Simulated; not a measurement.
# Vibrational modes of LuRh₃B

LuRh₃B (space group Pm3̄m, No. 221); a = 4.121 Å. The arrows show how the atoms move in two of the vibrations at the zone centre; half a period later all arrows turn round. Modes computed with PBEsol by linear response (a plane-wave cutoff of 420 eV and 12 × 12 × 12 k-points), at the computed lattice constants.

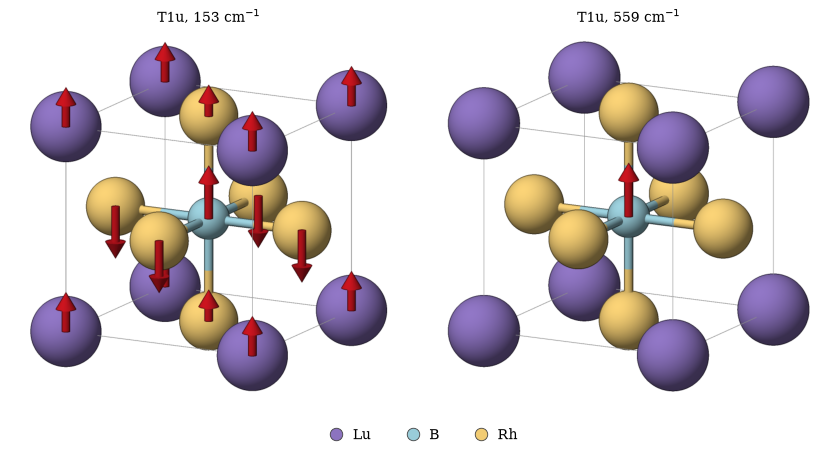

- The T1u mode at 153 cm⁻¹ is threefold, so the motion can also point elsewhere; in it Rh has 69 % of the kinetic energy.
- The T1u mode at 559 cm⁻¹ is threefold, so the motion can also point elsewhere; in it B has 86 % of the kinetic energy.

Measured cost: 2.9 min on 4 threads of Arm Neoverse V2, shared host (DFPT phonons, PBEsol, LuBRh3, 5 atoms, k-mesh 12×12×12, cutoff 420 eV).
